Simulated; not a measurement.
# Relaxation around Ru on the Si site in SiO₂

Ru on the Si site in SiO₂, a crystal with space group P3₁21: charge state −1, in a supercell of 72 atoms whose total spin moment was set to 5 μB. The atoms were relaxed with r²SCAN.

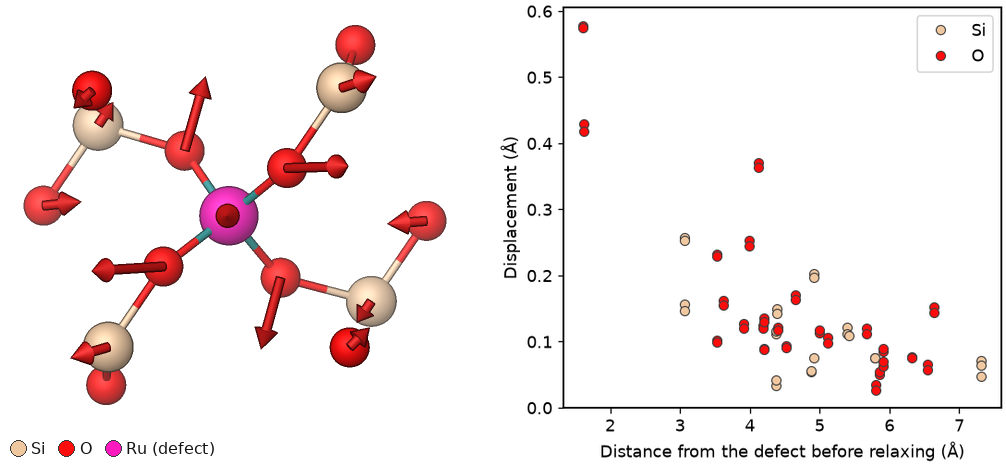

Left: the surroundings of the defect before relaxing, with arrows 3 times as long as the displacements. Right: how far each other atom moves.

The nearest neighbours of the Ru atom are four O. Their distance from it grows from 1.61 to 2.00 Å on average. Ru itself leaves the site's centre by 0.23 Å. The largest displacement of another atom is 0.58 Å; beyond 4.9 Å, half the shortest distance between a defect and its periodic image, no atom moves by more than 0.20 Å.

The run (relaxation of atoms, r2SCAN, spin-polarised, Si23RuO48, 72 atoms, charge -1, k-mesh 1×1×1, cutoff 500 eV) took 5.3 min on 4 threads of Arm Neoverse V1, shared host.
